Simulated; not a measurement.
The system is MnGaGe, space group P4/nmm.

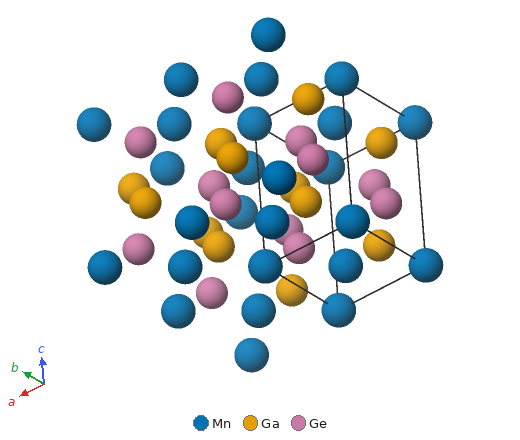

The structure (manganese blue, gallium orange, germanium pink). 2×2×1 cells are drawn. Some periodic images of atoms are drawn too.

```
Mn Ga Ge
1.0
     3.94596    0.00000    0.00000
     0.00000    3.94596    0.00000
     0.00000    0.00000    5.91088
Mn Ga Ge
2 2 2
Direct
  0.00000 0.00000 0.00000
  0.50000 0.50000 0.00000
  0.00000 0.50000 0.70377
  0.50000 0.00000 0.29623
  0.00000 0.50000 0.28095
  0.50000 0.00000 0.71905
```

Method: PBE; plane-wave spin-polarised DFT, collinear, PAW, self-consistent single point; PAW set soft_1. Run with cutoff 420 eV, 8×8×8 k-mesh, Fermi-Dirac occupations, smearing width 0.05 eV, search for lower states off, initial order ferro ++, supercell matrix ([1, 0, 0], [0, 1, 0], [0, 0, 1]), start orbitals atoms, PAW set soft 1, starting moments 3.5 3.5 0 0 0 0 μB. The run is spin-polarised. Functional: PBE. The cell is a computed entry of a database, at its computed volume; whether it is the phase that this substance takes at low temperature was not checked, so the results belong to this structure alone. The program's own search for lower states was off in the run that this rests on.

**Question.** What does the calculation give for the site moment?

The site moments add up to 4.20 μB, near the cell's 4.25 μB; the rest lies between the atoms. Symmetry leaves 3 kinds of site among the 6 atoms, and equivalent atoms carry values of equal size. Of the site moment by atom, the largest in size is 2.19 μB, on Mn1.

Site moment by atom:

```csv
atom,site moment (μB)
Mn1,2.19
Mn2,2.19
Ga3,-0.03
Ga4,-0.03
Ge5,-0.06
Ge6,-0.06
```

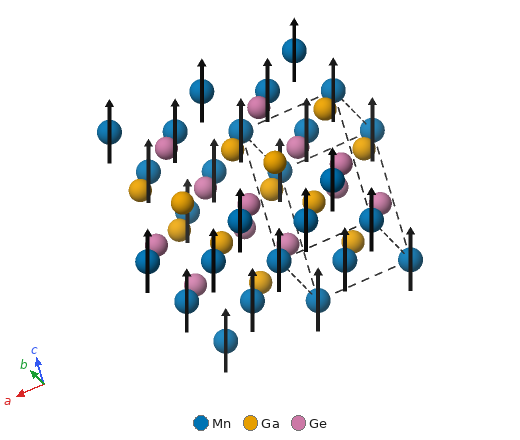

Site moment as arrows, the longest 2.19 μB. Up and down stand for the sign. Arrows give size and sign along the axis of quantisation, drawn up and down the page. 2×2×1 cells are drawn.

The run (SCF, PBE, spin-polarised, MnGaGe, 6 atoms, k-mesh 8×8×8, cutoff 420 eV) took 16 s on 4 threads of Arm Neoverse V1, shared host.

[Logs and program files are shortened in this print: banners, set-up blocks, solver, clock and traceback lines can be left out without a mark of their own.]

[Logs are printed without paths, hosts, clocks, repeated set-up lines and the standing remarks that a program may print on its own settings, such as how far it seeks lower states.]

[Hosts, paths, dates, database ids (printed as entryN), source tags and the programs' standing remarks are cut or masked in the printed files.]

[Where a cell is said to come from a database of computed structures, the database is the Materials Project.]
